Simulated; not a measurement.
# Charge state −1 of N_i (void) in SiC (P6_3mc), part 2 of 2

Wanted: the geometry of N_i (void) at charge −1 in SiC (P6_3mc), and the states that it brings. We take a cell of 108 host atoms with 1 N put in.

Plane-wave PAW DFT, r2SCAN; relaxation and single points of a defect supercell at fixed charge in a uniform background.

So far: Set-up; Geometry, r2SCAN.

## 2. Geometry, r2SCAN (continued)

Level of this step: plane-wave PAW DFT, r2SCAN; relaxation of all atoms of a defect supercell at fixed charge in a uniform background; PAW set soft_1.

Relaxation path:

```csv
step,energy less that of the first step (eV),largest force component (eV/Å)
1,0.0000,3.4018
2,-3.3761,2.1425
3,-5.0455,2.2502
4,-5.4414,3.0445
5,-6.0670,1.4237
6,-6.4834,1.9418
7,-7.0001,1.8415
8,-7.4893,1.4630
9,-7.9521,1.4592
10,-8.3144,0.8174
11,-8.6078,0.6276
12,-8.7952,1.1893
13,-8.9224,0.8920
14,-9.0673,0.6404
15,-9.1750,0.2576
16,-9.1796,0.1403
17,-9.1815,0.0850
18,-9.1757,0.3115
19,-9.1833,0.0158
```

Relaxation step 18 was tried and not accepted.

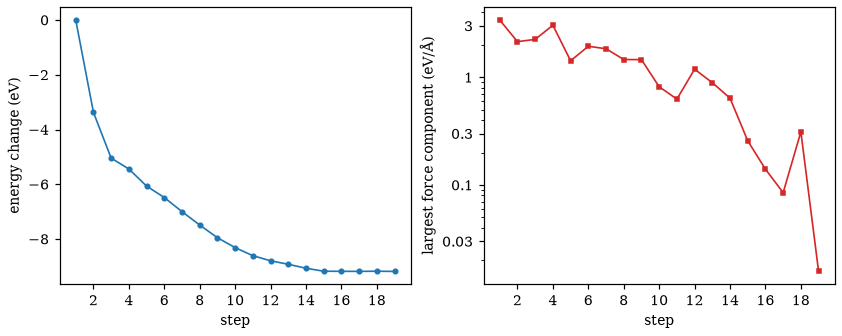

Energy and largest force along the relaxation.

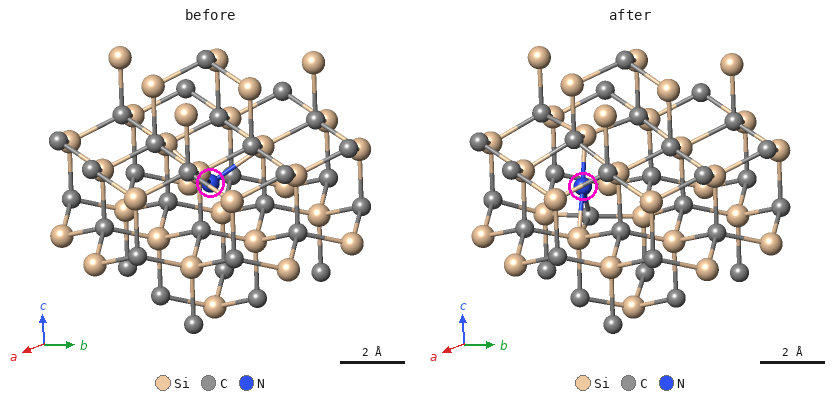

Before and after: the atoms that start within 5 Å of the centre. N109, which moves most, is ringed if it is among them.

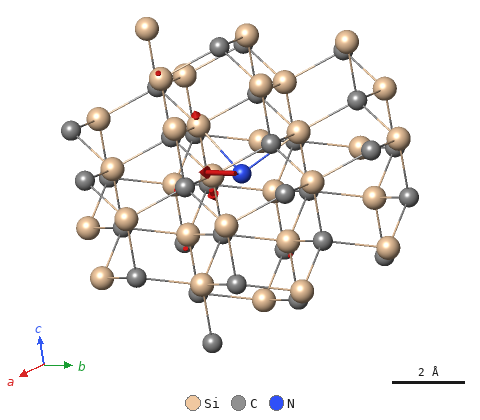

Displacements in the relaxation from the typed sites near the centre, scaled; the longest in the cell stands for 1.59 Å.

The atoms that moved most (Å, from the sites as typed, ahead of the random displacement):

```csv
atom,dx,dy,dz,length
N109,0.512,-1.491,-0.223,1.593
C8,-0.133,-0.040,-0.504,0.523
Si5,0.062,0.054,0.356,0.366
C11,0.091,0.077,0.202,0.234
Si74,-0.091,0.025,-0.126,0.158
Si98,-0.048,-0.045,-0.130,0.146
Si3,0.051,0.045,0.116,0.135
C82,-0.055,0.026,-0.101,0.118
```

The largest force component ends at 0.0158 eV/Å, within the tolerance of 0.02 eV/Å. The energy fell by 9.18 eV, counted from the randomly displaced start.

Neighbours of N109 at the end:

```csv
atom,distance (Å)
C8,1.425
Si5,1.608
Si2,1.765
C11,2.393
Si98,2.636
Si74,2.676
C44,2.682
C56,2.719
```

Among the bonds that opened: C8–Si5 1.89 to 2.76 Å.

Among the atoms that came to bonding distance: Si2–N109 1.77 Å (from 2.37); Si5–N109 1.61 Å (from 2.01); C8–N109 1.43 Å (from 2.01).

## 3. Levels and charges at this geometry

Defect states can disperse in a cell of this size, so the energy is taken again at a 2×2×2 shifted mesh, on the relaxed structure. This run also reports how far each state near the gap is spread.

The sampling is now a 2×2×2 shifted mesh.

File qm1.point/input.yaml:

```yaml
crystal:
  checkpoint: "../qm1.relax.run"
  host: checkpoint
total_charge: -1
basis:
  ecutwfc: 500
  xc_grid: 2
hamiltonian:
  xc: r2scan
  pseudopotentials: { kind: paw, paw: { folder: soft_1 } }
kpoints:
  mp_grid: { grid: [2, 2, 2], shift: [0.5, 0.5, 0.5] }
scf:
  occupations: { method: fermi_dirac, width: 0.01 }
  max_iter: 60
output:
  forces: true
  eigenvalues: true
  charged_corrections:
    epsilon: [7.09, 7.09, 7.35]
    static_epsilon: [10.43, 10.43, 10.95]
    defect_position: [0.111111, 0.222222, 0.437048]
  eigenstates: { localisation: true }
  populations: true
  band_densities: [{ bands: [v1, v1] }, { bands: [c1, c1] }]
  write_density: true
  write_potential: true
  volumetric_format: npy
checkpoint:
  read: "../qm1.relax.run"
  write: "../qm1.point.run"
  compress: false
  write_wavefunctions: false
  write_every: 100000
```

The run is started by

```bash
$ dft run input.yaml --threads 4 --pin off --max-ram 15073MiB --backend cpu --events-out ev --progress --plain --runs-dir out
```

Numbers of over 12 decimals in the logs are rounded to 6 here.

The program printed:

```text
[...]
crystal.checkpoint: the structure is that of <dir>, a `relax` run, at its step 19: its result, under r2scan at a charge of -1 e; 109 atoms read, 0 with a starting moment; crystal.structure_sha256 for this input is
[...]
Crystal: 109 atoms, lattice volume = 1116.095 Å³
Basis set: ecut = 500 eV, 28399 PW (Γ), exchange–correlation on 144×144×240 points (8 copies of the dense FFT grid, shifted against one another)
Bands: 328, of which v1, the nominal top of the filled ones, is band 219 counted from 1 (218 counted from 0)
Symmetry: 1 space group operations
[...]
k-points: 4 of 8 (time reversal used)
[...]
Stability of the state it starts from, as read at its close in the unpolarized treatment: not read negative (Ritz values of 1 − χ₀K, real part plus size of imaginary part, from 0.95 to 1.3, by its mixing steps under no symmetry)
[...]
SCF iter   7: F=-48501.543212 eV  HF=-48501.543212 eV  |F-HF|=1.89e-10  |Δ(HF+E_count)|=   9.84e-8  Δρ=8.09e-7  dr2=7.38e-9  dr2_τ=6.44e-10  ethr=2.28e-11  ⟨swp⟩=14.2  Hψ=9322  notcnv=0
SCF 1 converged in 7 iterations: F = -48501.543212 eV  dr2 = 7.38e-9
[...]
SCF converged after 7 iterations
Free energy (F): -48501.543212 eV
[...]
Internal energy: -48501.543212 eV  (E = F + TS)
E sigma→0 (E₀):  -48501.543212 eV
Fermi energy:    11.251719 eV
[...]
--- Forces (eV/Å), atoms counted from 1 ---
  atom   1  Si     0.04240778    -0.01690946     0.02491996
  atom   2  Si     0.02166706    -0.01466069     0.07369009
  [... 2 atoms left out ...]
  atom   5  Si     0.03546019     0.01146764     0.05749254
  [... 2 atoms left out ...]
  atom   8  C      0.05177354    -0.18847390     0.11814974
  [... 5 atoms left out ...]
  atom  14  Si    -0.04550792     0.07382075     0.04967057
  [... 2 atoms left out ...]
  atom  17  Si     0.05887601    -0.00511563     0.03493364
  [... 2 atoms left out ...]
  atom  20  C      0.08511656    -0.05450049    -0.06702470
  [... 2 atoms left out ...]
  atom  23  C     -0.04263463     0.01639940    -0.03351716
  [... 29 atoms left out ...]
  atom  53  Si     0.05122564    -0.01057682    -0.03386364
  [... 2 atoms left out ...]
  atom  56  C      0.08313539    -0.12101902     0.13222055
  [... 52 atoms left out ...]
  atom 109  N      0.10474117     0.16482980    -0.20409534
  max |Σ_I F_I| component: 5.75e-2 eV/Å
[...]
F Makov-Payne    = n/a  (the rows are of the electrons' constant alone; dft place-levels tells what screens the charge)
[...]
--- Band table (eV) ---
[...]
[... further k-points left out ...]
--- Löwdin populations: 109 sites ---
  site symbol       q [e]
     0     Si      2.9353
     1     Si      2.8317
  [... 2 atoms left out ...]
     4     Si      2.8440
  [... 2 atoms left out ...]
     7      C      4.7080
  [... 5 atoms left out ...]
    13     Si      2.9381
  [... 2 atoms left out ...]
    16     Si      2.9518
  [... 2 atoms left out ...]
    19      C      4.9803
  [... 2 atoms left out ...]
    22      C      4.9723
  [... 29 atoms left out ...]
    52     Si      2.9413
  [... 2 atoms left out ...]
    55      C      4.9788
  [... 52 atoms left out ...]
   108      N      5.7366
  spilling = 0.010496 (of n_electrons = 438.000000)
--- Band densities, each state counted as filled ---
  window                                       electrons  max residual (eV)  cut levels
  bands: [v1, v1]                               2.000000             2.7e-9           0
  bands: [c1, c1]                               2.000000             4.4e-4           0
```

Wall time 3.9 min (4 threads of Arm Neoverse V1, shared host); peak memory 8.1 GiB.

The column dr2 measures how far the density is from self-consistency, as an energy; F and HF (Harris–Foulkes) agree once it is small.

Under r2SCAN at a 2×2×2 shifted mesh the largest force component on this structure is 0.20 eV/Å, so it isn't at rest in these settings.

States next to the filling edge at the first k-point, on the run's own zero (eigenstates.tsv). The participation number counts the atoms that a state is spread over, of 109; bands count from 0.

```csv
spin,band,energy (eV),occupation,participation,largest share on,share
both,213,8.935,2.00,73.9,C106,0.03
both,214,9.000,2.00,62.9,C11,0.06
both,215,9.075,2.00,60.2,C11,0.06
both,216,9.186,2.00,78.2,C82,0.03
both,217,10.294,2.00,6.6,N109,0.33
both,218,10.410,2.00,7.8,N109,0.25
both,219,12.273,0.00,96.0,Si5,0.02
both,220,12.379,0.00,92.6,Si27,0.02
both,221,12.553,0.00,95.5,Si28,0.02
both,222,12.608,0.00,86.6,Si16,0.02
both,223,12.929,0.00,101.2,Si63,0.02
```

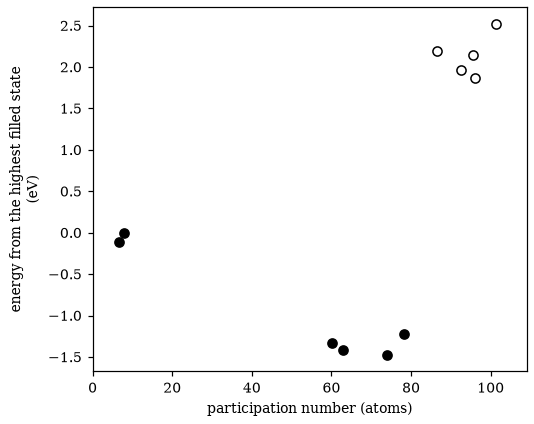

States next to the filling edge at the first k-point: energy against spread. Filled marks are occupied, open marks empty.

Under r2SCAN at the first k-point of a 2×2×2 shifted mesh, the highest filled state is spread over 8 of 109 atoms, and the lowest empty one, 1.86 eV above it, is spread over 96 of 109 atoms.

Valence electrons by atom (Löwdin), nearest atoms first, with the excess over far atoms of the same element, which can also hold differences between inequivalent host sites (the log counts sites from 0):

```csv
atom,distance from the centre (Å),electrons,excess
N109,1.59,5.737,-
Si17,2.01,2.952,0.008
Si53,2.02,2.941,-0.002
C56,2.03,4.979,-0.006
C20,2.03,4.980,-0.005
Si5,2.16,2.844,-0.100
C8,2.33,4.708,-0.277
Si2,2.34,2.832,-0.112
```

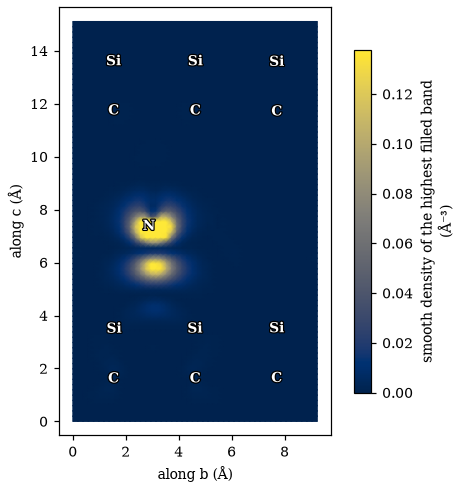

Smooth density of the highest filled band in the bc plane at fractional x = 0.111, through the centre, with atoms of Si and C and N within 0.45 Å of it.

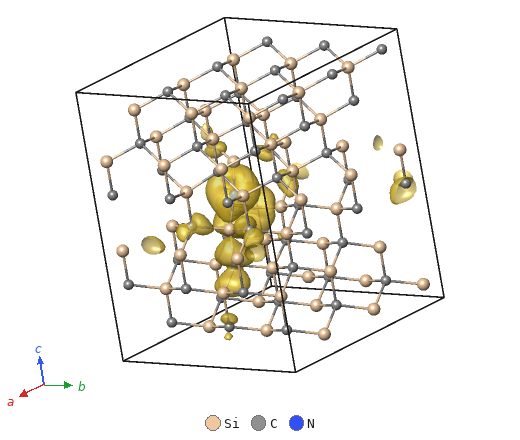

Surface of smooth density of the highest filled band = 0.011 Å⁻³, which holds about 70 % of the integral of its size.

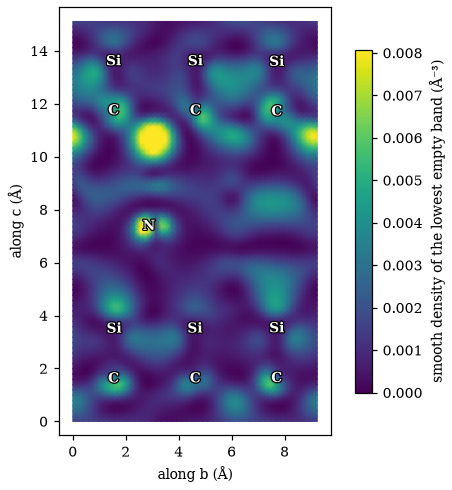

Smooth density of the lowest empty band in the bc plane at fractional x = 0.111, through the centre, with atoms of Si and C and N within 0.45 Å of it.

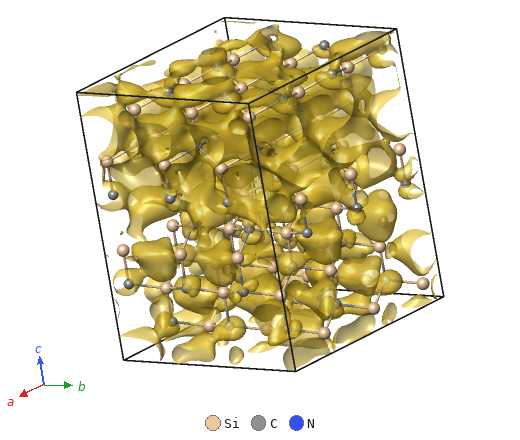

Surface of smooth density of the lowest empty band = 0.0018 Å⁻³, which holds about 70 % of the integral of its size.

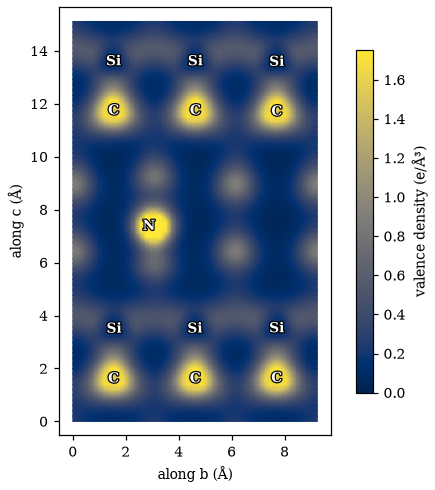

Valence density in the bc plane at fractional x = 0.111, through the centre, with atoms of Si and C and N within 0.45 Å of it. It is the smooth field of the valence electrons, not physical close to the nuclei.

From the caveats of place-levels on the r2SCAN run of this state at a 2×2×2 shifted mesh, each cut to its opening words:

- charge −1: it parts from the run at its places by a charge that spreads by about 1.4 Å along one vector (1.4 Å or more is wide), by its potential at epsilon [7.09, 7.09, [...]
- charge −1: the far atoms show a dipole or second moment of the defect's charge, for which the correction takes or leaves out 0.104 eV: further moments aren't read, and [...]

## 4. Results

```json
{
 "charge": "−1",
 "total moment": "none, the run has no spin polarisation",
 "energy gained in the first finished relaxation of this state as set up": "9.18 eV, from the start as set up",
 "largest displacement from the places given at the start": "1.59 Å",
 "neighbours of N109": "C 1.43, Si 1.61, Si 1.77, C 2.39, Si 2.64, Si 2.68, C 2.68, C 2.72 Å",
 "highest filled state at the first k-point": "spread over 8 of 109 atoms",
 "lowest empty state at the first k-point": "1.86 eV above it, spread over 96 of 109 atoms"
}
```

At charge −1 the cell relaxes by 9.18 eV from its start (a figure that depends in part on that start) in its first finished relaxation; after the last one (r2SCAN) atoms stand up to 1.59 Å from the places given at the start; at the first k-point the highest filled state is spread over 8 of 109 atoms and the lowest empty one lies 1.86 eV above it. place-levels (r2SCAN) holds charge −1 at 0 μB, and puts (0/−1) at 1.40 eV above the valence top, with a gap of 2.37 eV. The energy fell by 9.183 eV from the randomly displaced start; against the sites as typed, N109 ends farthest off, by 1.59 Å. N109 ends 1.59 Å from where it was put, so the defect's name tells the start alone. Against a neutral run at the same places, place-levels reads the difference in charge as wide (1.42 Å where it is widest against the cell, wide from 1.39 Å); the carrier so read can be that of either run. Keep in mind: r2SCAN makes the gap too small and tends to spread out bound carriers; force components of up to 0.20 eV/Å remain in a run at the final settings.

[Logs are printed without paths, hosts, clocks, repeated set-up lines and the standing remarks that a program may print on its own settings, such as how far it seeks lower states.]

[Hosts, paths, dates, database ids (printed as entryN), source tags and the programs' standing remarks are cut or masked in the printed files.]

[A defect's name tells the site on which it was built; relaxed atoms can leave that site.]

[For some hosts the program warned that the k-mesh of the response run may be too coarse for force constants and the static dielectric constant; such warnings are not shown here.]
